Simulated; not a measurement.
**AlBHF (triplet): correlated methods under varied settings at a displaced geometry (v1)**

Aim: run AlBHF (triplet) at one geometry under a spread of methods and options, and see what each costs and gives.

Program: an electronic-structure code, Gaussian basis. Level of theory: the settings change from run to run. These are calculated values, not measurements.

26 further runs of the same task are left out: 9 that didn't finish, 17 set aside as unsound or not needed.

## (1) The system

The geometry is a PBE0/def2-TZVP stationary point (not a proven minimum) with its atoms shifted at random (size 0.040 Å).

4 atoms, charge 0, spin multiplicity 3.

Atoms are counted from 1 here; the program's logs count them from 0.

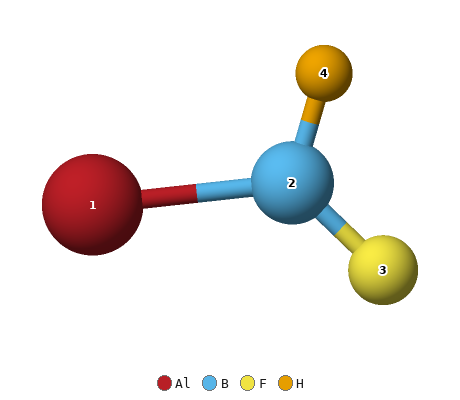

The structure; aluminium red, boron blue, fluorine yellow, hydrogen amber; atoms are numbered from 1 in the order of the file.

## (2) HF/6-31G*

Input file in.yaml:

```yaml
crystal:
  periodic: [false, false, false]
  atoms:
    - {symbol: Al, position_ang: [-0.014366, -0.086010, 1.447343]}
    - {symbol: B, position_ang: [-0.015199, 0.496790, -0.587037]}
    - {symbol: F, position_ang: [0.032765, -0.250305, -1.683070]}
    - {symbol: H, position_ang: [-0.070012, 1.691843, -0.723688]}
basis:
  gaussian: {orbitals: "6-31G*"}
magnetization: {spin_polarized: false, initial_magnetization: 2}
hamiltonian: {xc: hf}
output: {orbitals: {seedname: orbitals}}
```

Launch:

```
$ dft run in.yaml --threads 1 --pin off --events-out ev --progress --plain --max-ram 2393MiB
```

Log:

```text
Functional definition: HF
  name "HF"
  cite "Fock, Z. Phys. 61, 126 (1930) doi:10.1007/BF01340294"
  parent pbe
  exchange = exact_x
  correlation = 0
463 factors; integrals over basis functions are off by at most 9.2e-4 eV
mean field evaluation 1: about -9973.2540 eV, gradient 2.1e1 eV
mean field evaluation 2: about -9973.2807 eV, gradient 2.1e1 eV
mean field evaluation 4: about -9974.7050 eV, gradient 2.2e0 eV
mean field evaluation 8: about -9974.8374 eV, gradient 8.3e-1 eV
mean field evaluation 16: about -9974.9536 eV, gradient 7.5e-5 eV
mean field evaluation 32: about -9974.8745 eV, gradient 4.4e-1 eV
mean field evaluation 64: about -9974.4680 eV, gradient 2.1e-1 eV
mean field -9974.95362958 eV, -366.5727846205 hartree, gradient 3.0e-5 eV, S^2 2.000000; 2 other end points of the search recorded, 0 dependent functions left out
reference -9974.95362958 eV, -366.5727846205 hartree; 15, 13 occupied and 36, 38 virtual orbitals, 463 factors
Total energy: -9974.95362958 eV, -366.5727846205 hartree
```

Wall time 0.63 s (1 thread of Arm Neoverse V1, shared host).

## (3) MP2 on UHF/cc-pVDZ

in.yaml, as its differences from that of step 2:

```diff
@@ -8,5 +8,5 @@
 basis:
-  gaussian: {orbitals: "6-31G*"}
-magnetization: {spin_polarized: false, initial_magnetization: 2}
-hamiltonian: {xc: hf}
-output: {orbitals: {seedname: orbitals}}
+  gaussian: {orbitals: cc-pVDZ}
+magnetization: {spin_polarized: true, initial_magnetization: 2}
+correlation: {method: mp2, electrons: all}
+output: {forces: true}
```

Same command.

Log:

```text
Functional definition: HF
  name "HF"
  cite "Fock, Z. Phys. 61, 126 (1930) doi:10.1007/BF01340294"
  parent pbe
  exchange = exact_x
  correlation = 0
484 factors; integrals over basis functions are off by at most 1.3e-3 eV
mean field evaluation 1: about -9973.4568 eV, gradient 1.5e1 eV
mean field evaluation 2: about -9973.5440 eV, gradient 1.5e1 eV
mean field evaluation 4: about -9975.2588 eV, gradient 2.5e0 eV
mean field evaluation 8: about -9975.4444 eV, gradient 5.9e-1 eV
mean field evaluation 16: about -9975.5294 eV, gradient 1.8e-6 eV
mean field evaluation 32: about -9975.2747 eV, gradient 1.1e0 eV
mean field -9975.52935216 eV, -366.5939420351 hartree, gradient 2.8e-6 eV, S^2 2.015013; 6 other end points of the search recorded, 0 dependent functions left out
reference -9975.52935216 eV, -366.5939420351 hartree; 15, 13 occupied and 36, 38 virtual orbitals, 484 factors
second order -8.38997358 eV of doubles, -0.00000000 eV of singles
the calculation of the forces begins
Total energy: -9983.91932573 eV, -366.9022678770 hartree
Atom 0 at    -0.014366    -0.086010     1.447343 Å, force     0.004105    -0.051225    -0.043314 eV/Å
Atom 1 at    -0.015199     0.496790    -0.587037 Å, force    -0.032431     0.489916     0.380671 eV/Å
Atom 2 at     0.032765    -0.250305    -1.683070 Å, force     0.040920    -0.700720    -0.517938 eV/Å
Atom 3 at    -0.070012     1.691843    -0.723688 Å, force    -0.012594     0.262029     0.180580 eV/Å
Dipole moment:    -0.003127    -0.027154     0.347737 e Å
```

Run time: 1.4 s. Hardware: 1 thread of Arm Neoverse V1, shared host.

From the report: ⟨S²⟩ of the determinant 2.015 (pure triplet: 2.00).

## (4) BCCD(T) on ROHF/6-31G*

in.yaml, as its differences from that of step 3:

```diff
@@ -8,5 +8,4 @@
 basis:
-  gaussian: {orbitals: cc-pVDZ}
-magnetization: {spin_polarized: true, initial_magnetization: 2}
-correlation: {method: mp2, electrons: all}
-output: {forces: true}
+  gaussian: {orbitals: "6-31G*"}
+magnetization: {spin_polarized: false, initial_magnetization: 2}
+correlation: {method: bccd_t, electrons: outside_noble_gas, diis_vectors: 2}
```

Launched as before.

Log:

```text
Functional definition: HF
  name "HF"
  cite "Fock, Z. Phys. 61, 126 (1930) doi:10.1007/BF01340294"
  parent pbe
  exchange = exact_x
  correlation = 0
463 factors; integrals over basis functions are off by at most 9.2e-4 eV
mean field evaluation 1: about -9973.2540 eV, gradient 2.1e1 eV
mean field evaluation 2: about -9973.2807 eV, gradient 2.1e1 eV
mean field evaluation 4: about -9974.7050 eV, gradient 2.2e0 eV
mean field evaluation 8: about -9974.8374 eV, gradient 8.3e-1 eV
mean field evaluation 16: about -9974.9536 eV, gradient 7.5e-5 eV
mean field evaluation 32: about -9974.9085 eV, gradient 8.3e-1 eV
mean field evaluation 64: about -9974.4565 eV, gradient 7.2e-1 eV
mean field evaluation 96: about -9970.6315 eV, gradient 1.2e-3 eV
mean field evaluation 128: about -9973.8679 eV, gradient 1.4e1 eV
mean field evaluation 160: about -9971.0786 eV, gradient 1.4e-1 eV
mean field evaluation 192: about -9969.7599 eV, gradient 9.2e-3 eV
mean field -9974.95362958 eV, -366.5727846205 hartree, gradient 2.5e-6 eV, S^2 2.000000; 5 other end points of the search recorded, 0 dependent functions left out
mean field evaluation 224: about -9974.9650 eV, gradient 1.1e0 eV
determinant -9974.95362958 eV, -366.5727846205 hartree, with singles and doubles -9983.10029571 eV, -366.8721690790 hartree
determinant -9974.46664628 eV, -366.5548883144 hartree, with singles and doubles -9982.39914211 eV, -366.8464021595 hartree
7 core orbitals not correlated: weight in the atoms' cores, before any rotation towards them, 1.000 or more for the frozen orbitals, at most 0.000 for the correlated occupied ones
reference -9974.95362958 eV, -366.5727846205 hartree; 8, 6 occupied and 36, 38 virtual orbitals, 463 factors
second order -7.45230688 eV of doubles, -0.03158569 eV of singles
cycle   1  -8.14087416 eV  change    5.8e-3 eV  update   2.3e-2
cycle   2  -8.13214020 eV  change    8.7e-3 eV  update   1.0e-2
cycle   3  -8.13160990 eV  change    5.3e-4 eV  update   7.9e-3
cycle   4  -8.12844813 eV  change    3.2e-3 eV  update   4.7e-3
cycle   5  -8.13349073 eV  change   -5.0e-3 eV  update   2.6e-3
cycle   6  -8.13275109 eV  change    7.4e-4 eV  update   1.3e-3
cycle   7  -8.13373935 eV  change   -9.9e-4 eV  update   6.4e-4
cycle   8  -8.13376310 eV  change   -2.4e-5 eV  update   3.7e-4
cycle   9  -8.13388285 eV  change   -1.2e-4 eV  update   2.1e-4
cycle  10  -8.13387168 eV  change    1.1e-5 eV  update   1.6e-4
cycle  11  -8.13393149 eV  change   -6.0e-5 eV  update   1.1e-4
cycle  12  -8.13392016 eV  change    1.1e-5 eV  update   7.8e-5
cycle  13  -8.13392699 eV  change   -6.8e-6 eV  update   5.8e-5
cycle  14  -8.13391172 eV  change    1.5e-5 eV  update   2.9e-5
cycle  15  -8.13390693 eV  change    4.8e-6 eV  update   1.7e-5
cycle  16  -8.13390138 eV  change    5.5e-6 eV  update   1.0e-5
perturbative correction -0.27693090 eV, -0.0101770229 hartree
Total energy: -9983.36446186 eV, -366.8818770059 hartree
```

Wall time 4.2 s (1 thread of Arm Neoverse V1, shared host).

From the report: correlation -8.4108 eV; largest double amplitude 0.10.

## (5) CISD/cc-pVDZ

in.yaml, as its differences from that of step 4:

```diff
@@ -8,4 +8,5 @@
 basis:
-  gaussian: {orbitals: "6-31G*"}
+  gaussian: {orbitals: cc-pVDZ, point_charges: [{charge: -0.50, position_ang: [3.434, 0.381, 0.607]}]}
 magnetization: {spin_polarized: false, initial_magnetization: 2}
-correlation: {method: bccd_t, electrons: outside_noble_gas, diis_vectors: 2}
+correlation: {active_space: {ras: {orbitals: [6, 2, 36], electrons: 14, max_holes: 2, max_particles: 2}, fixed_orbitals: true}}
+scf: {lower_state_search: light}
```

Same command.

Log:

```text
Functional definition: HF
  name "HF"
  cite "Fock, Z. Phys. 61, 126 (1930) doi:10.1007/BF01340294"
  parent pbe
  exchange = exact_x
  correlation = 0
484 factors; integrals over basis functions are off by at most 1.3e-3 eV
mean field evaluation 1: about -9973.5916 eV, gradient 2.1e1 eV
mean field evaluation 2: about -9973.6703 eV, gradient 2.1e1 eV
mean field evaluation 4: about -9975.2407 eV, gradient 2.0e0 eV
mean field evaluation 8: about -9975.3386 eV, gradient 6.7e-1 eV
mean field evaluation 16: about -9975.4737 eV, gradient 3.0e-2 eV
mean field evaluation 32: about -9975.4323 eV, gradient 4.1e-1 eV
mean field -9975.47381379 eV, -366.5919010377 hartree, gradient 2.1e-6 eV, S^2 2.000000; 4 other end points of the search recorded, 0 dependent functions left out
reference -9975.47381379 eV, -366.5919010377 hartree; 15, 13 occupied and 36, 38 virtual orbitals, 484 factors
state -9983.56897467 eV, -366.8893927131 hartree
Total energy: -9983.56897467 eV, -366.8893927131 hartree
```

Wall time 7.5 s (1 thread of Arm Neoverse V1, shared host).

From the report: 403,696 determinants.

## (6) CCSDT(Q)/B on ROHF/6-31G

Input file in.yaml:

```yaml
crystal:
  periodic: [false, false, false]
  atoms:
    - {symbol: Al, position_ang: [-0.014366, -0.086010, 1.447343]}
    - {symbol: B, position_ang: [-0.015199, 0.496790, -0.587037]}
    - {symbol: F, position_ang: [0.032765, -0.250305, -1.683070]}
    - {symbol: H, position_ang: [-0.070012, 1.691843, -0.723688]}
basis:
  gaussian: {orbitals: 6-31G}
magnetization: {spin_polarized: false, initial_magnetization: 2}
correlation: {method: ccsdt_q_b, electrons: valence}
scf: {lower_state_search: off}
```

Same command.

Log:

```text
Functional definition: HF
  name "HF"
  cite "Fock, Z. Phys. 61, 126 (1930) doi:10.1007/BF01340294"
  parent pbe
  exchange = exact_x
  correlation = 0
these checks for a lower state are left out or cut short: stability, starts, cluster_reference, orbital_swaps, neighbouring_geometries, increment
673 factors; integrals over basis functions are off by at most 2.4e-7 eV
mean field evaluation 1: about -9972.1109 eV, gradient 2.0e1 eV
mean field evaluation 2: about -9972.1142 eV, gradient 2.0e1 eV
mean field evaluation 4: about -9973.4820 eV, gradient 2.1e0 eV
mean field evaluation 8: about -9973.7546 eV, gradient 2.6e-1 eV
mean field -9973.75575847 eV, -366.5287636693 hartree, gradient 2.8e-6 eV, S^2 2.000000; 0 other end points of the search recorded, 0 dependent functions left out
7 core orbitals not correlated: weight in the atoms' cores, before any rotation towards them, 1.000 or more for the frozen orbitals, at most 0.000 for the correlated occupied ones
reference -9973.75575847 eV, -366.5287636693 hartree; 8, 6 occupied and 18, 20 virtual orbitals, 673 factors
second order -5.19290078 eV of doubles, -0.01655073 eV of singles
cycle   1  -5.33256959 eV  change   -1.2e-1 eV  update   9.8e-2
cycle   2  -5.62238703 eV  change   -2.9e-1 eV  update   5.7e-2
cycle   3  -5.85404197 eV  change   -2.3e-1 eV  update   3.9e-2
cycle   4  -5.89286874 eV  change   -3.9e-2 eV  update   2.2e-2
cycle   5  -5.90093735 eV  change   -8.1e-3 eV  update   1.5e-2
cycle   6  -5.90743786 eV  change   -6.5e-3 eV  update   6.2e-3
cycle   7  -5.91367628 eV  change   -6.2e-3 eV  update   3.6e-3
cycle   8  -5.91279409 eV  change    8.8e-4 eV  update   1.3e-3
cycle   9  -5.91237827 eV  change    4.2e-4 eV  update   6.9e-4
cycle  10  -5.91313840 eV  change   -7.6e-4 eV  update   3.4e-4
cycle  11  -5.91294674 eV  change    1.9e-4 eV  update   1.7e-4
cycle  12  -5.91299328 eV  change   -4.7e-5 eV  update   9.4e-5
cycle  13  -5.91300080 eV  change   -7.5e-6 eV  update   4.1e-5
cycle  14  -5.91300913 eV  change   -8.3e-6 eV  update   2.3e-5
cycle  15  -5.91298747 eV  change    2.2e-5 eV  update   1.3e-5
cycle  16  -5.91298352 eV  change    3.9e-6 eV  update   7.1e-6
cycle  17  -5.91298431 eV  change   -7.9e-7 eV  update   5.0e-6
cycle  18  -5.91298358 eV  change    7.4e-7 eV  update   3.0e-6
cycle  19  -5.91298418 eV  change   -6.0e-7 eV  update   1.8e-6
cycle  20  -5.91298509 eV  change   -9.1e-7 eV  update   9.6e-7
perturbative correction -0.01212345 eV, -0.0004455285 hartree
Total energy: -9979.68086701 eV, -366.7465073920 hartree
Checks for a lower state left out: stability, starts, cluster_reference, orbital_swaps, neighbouring_geometries, increment
```

Run time: 15 s. Hardware: 1 thread of Arm Neoverse V1, shared host.

From the report: correlation -5.9251 eV; T1 0.042; largest double amplitude 0.13.

[end of part 1 of 2]
